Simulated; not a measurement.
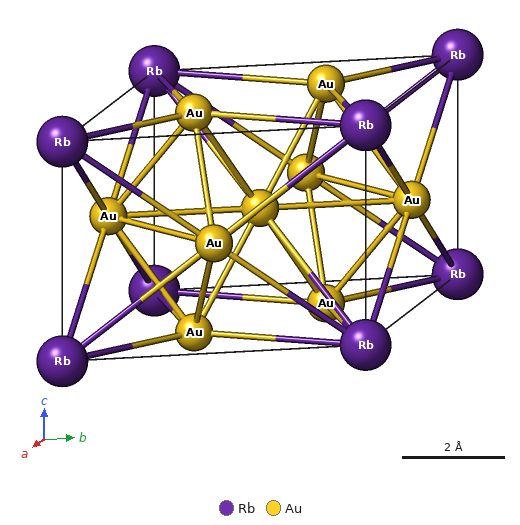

Figure 1. The starting structure (ball-and-stick view of the cell of the calculation, seen slightly off an axis). An atom can appear more than once, as a periodic image.

## Geometry relaxation of RbAu5 (part 1 of 2)

RbAu5 (P6/mmm, 6 atoms in the cell), computed with DFT r2SCAN, scalar-relativistic, plane waves, PAW, no spin polarisation.

The structure derives from an entry of the Crystallography Open Database. It belongs to a series of runs on one base structure; here: volume × 1.10, shape and atoms relaxed.

Input file
```yaml
crystal:
  lattice:
    - [6.1371190643, 0.0, 0.0]
    - [-3.0685595321, 5.3149010157, 0.0]
    - [0.0, 0.0, 4.4626221874]
  atoms:
    - { symbol: Rb, position: [0.0, 0.0, 0.0] }
    - { symbol: Au, position: [0.3333333333, 0.6666666667, 0.0] }
    - { symbol: Au, position: [0.6666666667, 0.3333333333, 0.0] }
    - { symbol: Au, position: [0.5, 0.0, 0.5] }
    - { symbol: Au, position: [0.5, 0.5, 0.5] }
    - { symbol: Au, position: [0.0, 0.5, 0.5] }
basis:
  ecutwfc: 500
kpoints:
  mp_grid: { grid: [6, 6, 8] }
hamiltonian:
  xc: r2scan
scf:
  occupations: { method: gaussian, width: 0.1 }
output:
  forces: true
  stress: true
  eigenvalues: true
  write_density: true
  write_potential: true
  elf: true
  volumetric_format: npy
relax:
  adjacent_minimum: "off"
  f_tol: 0.01
  max_steps: 30
  cell: { stress_tol: 0.1, fix: [volume] }
```

Launch command:
```bash
dft run input.yaml --threads 1 --pin off --max-ram 2560MiB --backend cpu --events-out ev --progress --plain --runs-dir out
```

What the program printed
```
Engine: dft, x86_64-unknown-linux-gnu
Pseudopotentials: kind: paw
Pseudopotential: Rb, paw, valence charge 9, recommended cutoff 500 eV (meta_gga), Rb.paw
Pseudopotential: Au, paw, valence charge 19, recommended cutoff 500 eV (meta_gga), Au.paw
Functional definition: r2SCAN
  parameter k0 = 0.174
  parameter k1 = 0.065
  parameter a1 = 4.9479
  exchange = r2scan_x(k0 = k0, k1 = k1, a1 = a1)
  correlation = r2scan_c
Crystal: 6 atoms, lattice volume = 145.563 Å³
Basis set: ecut = 500 eV, 3677 PW (Γ), exchange–correlation on 180×180×144 points (64 copies of the dense FFT grid, shifted against one another)
Bands: 63, of which v1, the nominal top of the filled ones, is band 52 counted from 1 (51 counted from 0)
Symmetry: 24 space group operations
Space group: P6/mmm (ITA 191), of the structure as read, at distance tolerance 5.3e-5 Å
k-points: 35 of 288
Non-local potential: Rb, projectors of the file, l = 0: 3, l = 1: 2, l = 2: 2
Non-local potential: Au, projectors of the file, l = 0: 3, l = 1: 2, l = 2: 2, l = 3: 1
PAW form: soft (Blöchl's): semilocal exchange-correlation on the pseudo side does not see the compensation charge
PAW frozen core: Rb, regenerated for the run's functional (the file was generated under x = pbe(κ = 0.804, μ = 0.2195149727645171), c = pbe(β = 0.06672455060314922))
PAW frozen core: Au, regenerated for the run's functional (the file was generated under x = pbe(κ = 0.804, μ = 0.2195149727645171), c = pbe(β = 0.06672455060314922))
PAW one-centre angular grid: Rb, 302 points (default); XC on 160 Gauss nodes
PAW one-centre angular grid: Au, 590 points (default); XC on 160 Gauss nodes
Initial density: superposition of atomic densities (neutral atoms: chi_scale 0, normalization atom), corrected by the library's trained network
Initial wavefunctions: pseudopotential atomic-orbital guess
Functional: x = r2scan, c = r2scan; τ floored in thin density (d = 2e-4 eV/Å³)
SCF iter   1: F=—  HF=-69096.586958 eV  |F-HF|=—  |Δ(HF+E_count)|=         —  Δρ=1.10e-2  dr2=1.99e-1  dr2_τ=3.00e-2  ethr=1.77e-3  ⟨swp⟩=6.5  Hψ=8557  notcnv=0  defer=35
preconditioner: auto → LDOS  [metal: Δε(μ)=0.060 eV  Ē_g=9.715 eV  σ=0.100 eV  W_gap=0.33  n_scr=44 (ndim 8)  ℏωp=24.2 eV  f_vac=0.049  D(μ)=1.36/eV (n_scr^D=6)  β→1.0]
SCF iter   2: F=—  HF=-69096.649716 eV  |F-HF|=—  |Δ(HF+E_count)|=   6.28e-2  Δρ=1.36e-2  dr2=2.73e-1  dr2_τ=3.41e-2  ethr=1.91e-4  ⟨swp⟩=2.1  Hψ=4432  notcnv=0  defer=160
SCF iter   3: F=—  HF=-69096.570839 eV  |F-HF|=—  |Δ(HF+E_count)|=   7.89e-2  Δρ=2.54e-3  dr2=7.75e-3  dr2_τ=3.28e-4  ethr=1.91e-4  ⟨swp⟩=2.0  Hψ=3250  notcnv=0  defer=160
SCF iter   4: F=—  HF=-69096.569305 eV  |F-HF|=—  |Δ(HF+E_count)|=   1.53e-3  Δρ=2.11e-4  dr2=5.49e-5  dr2_τ=1.33e-5  ethr=7.45e-6  ⟨swp⟩=2.0  Hψ=3813  notcnv=0  defer=160
SCF iter   5: F=—  HF=-69096.569214 eV  |F-HF|=—  |Δ(HF+E_count)|=   9.10e-5  Δρ=8.64e-5  dr2=1.01e-5  dr2_τ=2.40e-6  ethr=5.28e-8  ⟨swp⟩=2.0  Hψ=3775  notcnv=0  defer=160
SCF iter   6: F=—  HF=-69096.569212 eV  |F-HF|=—  |Δ(HF+E_count)|=   1.68e-6  Δρ=1.24e-5  dr2=1.36e-7  dr2_τ=4.84e-8  ethr=9.75e-9  ⟨swp⟩=2.1  Hψ=3015  notcnv=0  defer=160
SCF iter   7: F=-69096.569212 eV  HF=-69096.569212 eV  |F-HF|=5.82e-10  |Δ(HF+E_count)|=   1.10e-7  Δρ=2.41e-6  dr2=9.57e-9  dr2_τ=1.53e-9  ethr=9.62e-11  ⟨swp⟩=14.5  Hψ=16532  notcnv=0
SCF 1 converged in 7 iterations: F = -69096.569212 eV  dr2 = 9.57e-9
  greatest PAW one-centre occupation: 1.003 electrons in one spin orbital (limit 2), on the Au atom at site 4 (counted from 0), in its partial waves of l = 0
relax step   1: F+E_penalty+E_count = -69096.56921206 eV  Δ(F+E_penalty+E_count) = +0.000e0 eV  max|allowed force component| = 2.111e-17 eV/Å  Δτ_max = 0.0000 Å  P = -5.906 GPa  Ω = 145.563 Å³  fix = [volume]  reactions: volume -5.906 GPa  (7 SCF iters, dr2 threshold 1.00e-7 eV, accepted)
Basis set: ecut = 500 eV, 3689 PW (Γ), exchange–correlation on 180×180×144 points (64 copies of the dense FFT grid, shifted against one another)
Initial density: handed on by an earlier stage of this run
Initial wavefunctions: those handed on with the density
iter 1 solved again at ethr=8.97e-7 eV; its pass at ethr=3.10e-3 eV (dr2=9.32e-4 eV) is discarded
SCF iter   1: F=—  HF=-69096.540733 eV  |F-HF|=—  |Δ(HF+E_count)|=         —  Δρ=8.60e-4  dr2=9.02e-4  dr2_τ=3.60e-2  ethr=8.97e-7  ⟨swp⟩=2.0  Hψ=10514  notcnv=0
preconditioner: auto → LDOS  [metal: Δε(μ)=0.064 eV  Ē_g=9.610 eV  σ=0.100 eV  W_gap=0.34  n_scr=44 (ndim 8)  ℏωp=24.2 eV  f_vac=0.051  D(μ)=1.77/eV (n_scr^D=8)  β→1.0]
SCF iter   2: F=—  HF=-69096.578557 eV  |F-HF|=—  |Δ(HF+E_count)|=   3.78e-2  Δρ=6.80e-4  dr2=4.84e-4  dr2_τ=6.31e-5  ethr=8.67e-7  ⟨swp⟩=2.7  Hψ=4576  notcnv=0
SCF iter   3: F=—  HF=-69096.578434 eV  |F-HF|=—  |Δ(HF+E_count)|=   1.24e-4  Δρ=2.64e-4  dr2=8.23e-5  dr2_τ=3.93e-6  ethr=4.65e-7  ⟨swp⟩=2.0  Hψ=2941  notcnv=0
SCF iter   4: F=—  HF=-69096.578446 eV  |F-HF|=—  |Δ(HF+E_count)|=   1.20e-5  Δρ=7.25e-5  dr2=6.13e-6  dr2_τ=2.47e-6  ethr=7.92e-8  ⟨swp⟩=2.0  Hψ=3187  notcnv=0
SCF iter   5: F=-69096.578446 eV  HF=-69096.578446 eV  |F-HF|=3.67e-8  |Δ(HF+E_count)|=   8.22e-7  Δρ=1.23e-5  dr2=2.15e-7  dr2_τ=2.87e-8  ethr=5.77e-10  ⟨swp⟩=9.1  Hψ=17338  notcnv=0
SCF 2 converged in 5 iterations: F = -69096.578446 eV  dr2 = 2.15e-7
  greatest PAW one-centre occupation: 1.003 electrons in one spin orbital (limit 2), on the Au atom at site 2 (counted from 0), in its partial waves of l = 0
relax step   2: F+E_penalty+E_count = -69096.57844635 eV  Δ(F+E_penalty+E_count) = -9.234e-3 eV  max|allowed force component| = 1.793e-17 eV/Å  Δτ_max = 0.0000 Å  P = -5.554 GPa  Ω = 145.563 Å³  energy of the carried Pulay correction = +1.346e-5 eV  fix = [volume]  reactions: volume -5.554 GPa  (5 SCF iters, dr2 threshold 6.00e-7 eV, accepted)
Basis set: ecut = 500 eV, 3675 PW (Γ), exchange–correlation on 180×180×144 points (64 copies of the dense FFT grid, shifted against one another)
iter 1 solved again at ethr=1.73e-6 eV; its pass at ethr=3.10e-3 eV (dr2=1.80e-3 eV) is discarded
SCF iter   1: F=—  HF=-69096.530752 eV  |F-HF|=—  |Δ(HF+E_count)|=         —  Δρ=1.14e-3  dr2=1.73e-3  dr2_τ=5.08e-2  ethr=1.73e-6  ⟨swp⟩=2.0  Hψ=10594  notcnv=0
preconditioner: auto → LDOS  [metal: Δε(μ)=0.026 eV  Ē_g=9.628 eV  σ=0.100 eV  W_gap=0.15  n_scr=44 (ndim 8)  ℏωp=24.2 eV  f_vac=0.052  D(μ)=1.90/eV (n_scr^D=8)  β→1.0]
SCF iter   2: F=—  HF=-69096.584058 eV  |F-HF|=—  |Δ(HF+E_count)|=   5.33e-2  Δρ=8.25e-4  dr2=6.82e-4  dr2_τ=1.14e-4  ethr=1.66e-6  ⟨swp⟩=2.4  Hψ=4482  notcnv=0
SCF iter   3: F=—  HF=-69096.584048 eV  |F-HF|=—  |Δ(HF+E_count)|=   1.02e-5  Δρ=3.04e-4  dr2=1.26e-4  dr2_τ=8.59e-6  ethr=6.55e-7  ⟨swp⟩=2.1  Hψ=3228  notcnv=0
SCF iter   4: F=—  HF=-69096.583981 eV  |F-HF|=—  |Δ(HF+E_count)|=   6.68e-5  Δρ=1.81e-4  dr2=4.66e-5  dr2_τ=8.48e-6  ethr=1.21e-7  ⟨swp⟩=2.1  Hψ=3772  notcnv=0
SCF iter   5: F=—  HF=-69096.583972 eV  |F-HF|=—  |Δ(HF+E_count)|=   8.84e-6  Δρ=4.95e-5  dr2=3.01e-6  dr2_τ=1.54e-7  ethr=4.48e-8  ⟨swp⟩=2.1  Hψ=2922  notcnv=0
SCF iter   6: F=-69096.583972 eV  HF=-69096.583972 eV  |F-HF|=1.55e-7  |Δ(HF+E_count)|=   3.33e-7  Δρ=1.26e-5  dr2=2.16e-7  dr2_τ=2.39e-8  ethr=4.28e-10  ⟨swp⟩=7.8  Hψ=15783  notcnv=0
SCF 3 converged in 6 iterations: F = -69096.583972 eV  dr2 = 2.16e-7
relax step   3: F+E_penalty+E_count = -69096.58397152 eV  Δ(F+E_penalty+E_count) = -5.525e-3 eV  max|allowed force component| = 1.156e-17 eV/Å  Δτ_max = 0.0000 Å  P = -5.097 GPa  Ω = 145.563 Å³  energy of the carried Pulay correction = +2.929e-5 eV  fix = [volume]  reactions: volume -5.097 GPa  (6 SCF iters, dr2 threshold 4.45e-7 eV, accepted)
Basis set: ecut = 500 eV, 3663 PW (Γ), exchange–correlation on 180×180×144 points (64 copies of the dense FFT grid, shifted against one another)
iter 1 solved again at ethr=5.63e-7 eV; its pass at ethr=3.10e-3 eV (dr2=5.85e-4 eV) is discarded
SCF iter   1: F=—  HF=-69096.563664 eV  |F-HF|=—  |Δ(HF+E_count)|=         —  Δρ=6.75e-4  dr2=6.09e-4  dr2_τ=2.01e-2  ethr=5.63e-7  ⟨swp⟩=2.5  Hψ=11021  notcnv=0
preconditioner: auto → LDOS  [metal: Δε(μ)=0.027 eV  Ē_g=9.644 eV  σ=0.100 eV  W_gap=0.15  n_scr=44 (ndim 8)  ℏωp=24.2 eV  f_vac=0.052  D(μ)=1.77/eV (n_scr^D=8)  β→1.0]
SCF iter   2: F=—  HF=-69096.584674 eV  |F-HF|=—  |Δ(HF+E_count)|=   2.10e-2  Δρ=5.14e-4  dr2=2.70e-4  dr2_τ=4.01e-5  ethr=5.63e-7  ⟨swp⟩=2.5  Hψ=4429  notcnv=0
SCF iter   3: F=—  HF=-69096.584679 eV  |F-HF|=—  |Δ(HF+E_count)|=   4.95e-6  Δρ=1.94e-4  dr2=4.76e-5  dr2_τ=2.97e-6  ethr=2.60e-7  ⟨swp⟩=2.0  Hψ=3078  notcnv=0
SCF iter   4: F=—  HF=-69096.584603 eV  |F-HF|=—  |Δ(HF+E_count)|=   7.61e-5  Δρ=9.39e-5  dr2=1.33e-5  dr2_τ=2.75e-6  ethr=4.58e-8  ⟨swp⟩=2.2  Hψ=3342  notcnv=0
SCF iter   5: F=—  HF=-69096.584600 eV  |F-HF|=—  |Δ(HF+E_count)|=   2.69e-6  Δρ=2.21e-5  dr2=5.93e-7  dr2_τ=3.87e-8  ethr=1.28e-8  ⟨swp⟩=2.0  Hψ=2876  notcnv=0
SCF iter   6: F=—  HF=-69096.584600 eV  |F-HF|=—  |Δ(HF+E_count)|=   4.57e-8  Δρ=6.81e-6  dr2=6.54e-8  dr2_τ=8.25e-9  ethr=5.70e-10  ⟨swp⟩=2.0  Hψ=3182  notcnv=0
SCF iter   7: F=-69096.584600 eV  HF=-69096.584600 eV  |F-HF|=5.24e-10  |Δ(HF+E_count)|=   1.41e-8  Δρ=9.36e-7  dr2=6.62e-10  dr2_τ=1.18e-10  ethr=6.25e-11  ⟨swp⟩=8.7  Hψ=13788  notcnv=0
SCF 4 converged in 7 iterations: F = -69096.584600 eV  dr2 = 6.62e-10
relax step   4: F+E_penalty+E_count = -69096.58460001 eV  Δ(F+E_penalty+E_count) = -6.285e-4 eV  max|allowed force component| = 4.703e-17 eV/Å  Δτ_max = 0.0000 Å  P = -4.798 GPa  Ω = 145.563 Å³  energy of the carried Pulay correction = +3.913e-5 eV  fix = [volume]  reactions: volume -4.798 GPa  (7 SCF iters, dr2 threshold 6.49e-8 eV, accepted)
Basis set: ecut = 500 eV, 3663 PW (Γ), exchange–correlation on 192×192×128 points (64 copies of the dense FFT grid, shifted against one another)
Initial wavefunctions: pseudopotential atomic-orbital guess (no wavefunctions were taken with the density)
iter 1 solved again at ethr=1.40e-7 eV; its pass at ethr=3.10e-3 eV (dr2=1.45e-4 eV) is discarded
SCF iter   1: F=—  HF=-69096.565886 eV  |F-HF|=—  |Δ(HF+E_count)|=         —  Δρ=1.05e-3  dr2=3.24e-5  dr2_τ=9.28e-6  ethr=1.40e-7  ⟨swp⟩=4.1  Hψ=14476  notcnv=0
preconditioner: auto → LDOS  [metal: Δε(μ)=0.029 eV  Ē_g=9.648 eV  σ=0.100 eV  W_gap=0.16  n_scr=44 (ndim 8)  ℏωp=24.2 eV  f_vac=0.053  D(μ)=1.76/eV (n_scr^D=8)  β→1.0]
SCF iter   2: F=—  HF=-69096.584853 eV  |F-HF|=—  |Δ(HF+E_count)|=   1.90e-2  Δρ=5.65e-5  dr2=5.79e-6  dr2_τ=5.59e-7  ethr=3.12e-8  ⟨swp⟩=2.5  Hψ=3537  notcnv=0
SCF iter   3: F=—  HF=-69096.584847 eV  |F-HF|=—  |Δ(HF+E_count)|=   5.71e-6  Δρ=3.52e-5  dr2=1.40e-6  dr2_τ=2.84e-7  ethr=5.56e-9  ⟨swp⟩=2.2  Hψ=3480  notcnv=0
SCF iter   4: F=—  HF=-69096.584848 eV  |F-HF|=—  |Δ(HF+E_count)|=   5.76e-7  Δρ=7.07e-6  dr2=6.33e-8  dr2_τ=1.85e-8  ethr=1.35e-9  ⟨swp⟩=2.1  Hψ=3596  notcnv=0
SCF iter   5: F=—  HF=-69096.584848 eV  |F-HF|=—  |Δ(HF+E_count)|=   6.43e-8  Δρ=2.73e-6  dr2=1.12e-8  dr2_τ=1.53e-9  ethr=6.08e-11  ⟨swp⟩=2.0  Hψ=3661  notcnv=0
SCF iter   6: F=—  HF=-69096.584848 eV  |F-HF|=—  |Δ(HF+E_count)|=   5.43e-9  Δρ=7.15e-7  dr2=5.37e-10  dr2_τ=1.90e-10  ethr=1.08e-11  ⟨swp⟩=2.0  Hψ=3188  notcnv=0
SCF iter   7: F=-69096.584848 eV  HF=-69096.584848 eV  |F-HF|=5.82e-11  |Δ(HF+E_count)|=  5.82e-10  Δρ=1.59e-7  dr2=2.34e-11  dr2_τ=4.39e-12  ethr=1.00e-12  ⟨swp⟩=7.8  Hψ=11514  notcnv=0
SCF 5 converged in 7 iterations: F = -69096.584848 eV  dr2 = 2.34e-11
relax step   5: F+E_penalty+E_count = -69096.58484798 eV  Δ(F+E_penalty+E_count) = -2.480e-4 eV  max|allowed force component| = 5.089e-17 eV/Å  Δτ_max = 0.0000 Å  P = -4.798 GPa  Ω = 145.563 Å³  fix = [volume]  reactions: volume -4.798 GPa  stress off target by 5.37e-2 GPa on what of the cell is left free  SCF on the basis re-selected at this cell (its energy is not comparable with the rows above)  (7 SCF iters)
```

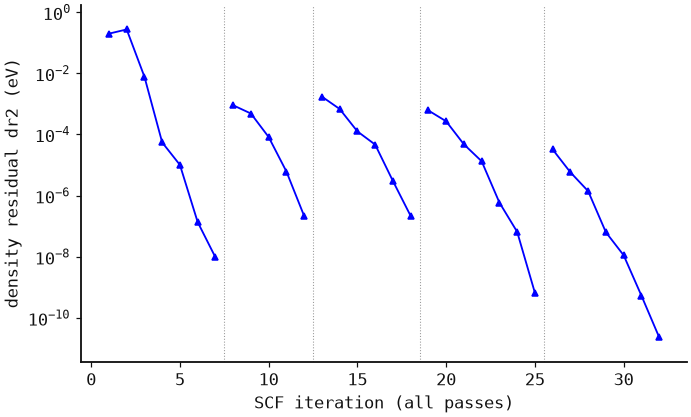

Figure 2. Convergence of the self-consistent field: density residual dr2 against the SCF iteration. The dotted lines part the SCF passes of the relaxation: geometry steps, rejected trials and re-solves on a re-selected basis. The 5 passes take 5 to 7 iterations each, 32 in all.

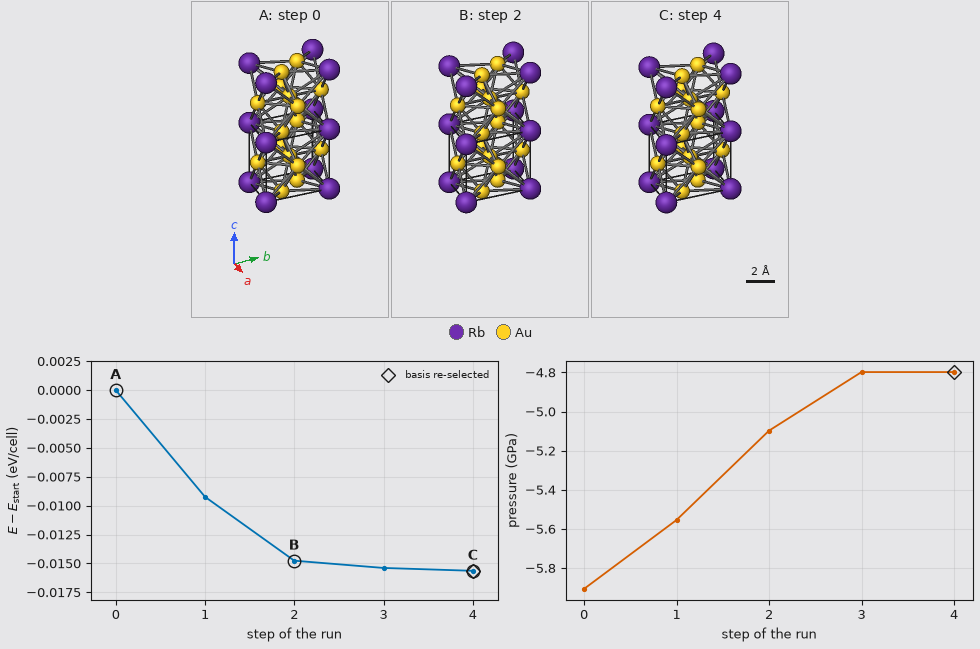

Figure 3. Frames of the relaxation (ball-and-stick view of the cell of the calculation, repeated 1 × 1 × 2, seen slightly off an axis) above the curves, on which the letters mark them (the first geometry is step 0 here and step 1 in the log).

Timing: the r2SCAN fixed-volume relaxation behind this (6 atoms in its input) took 2.5 min of wall time on one thread of AMD EPYC 7R43 (Zen 3), with a peak memory of 0.89 GiB. The host was shared with other jobs. The program was a development build.
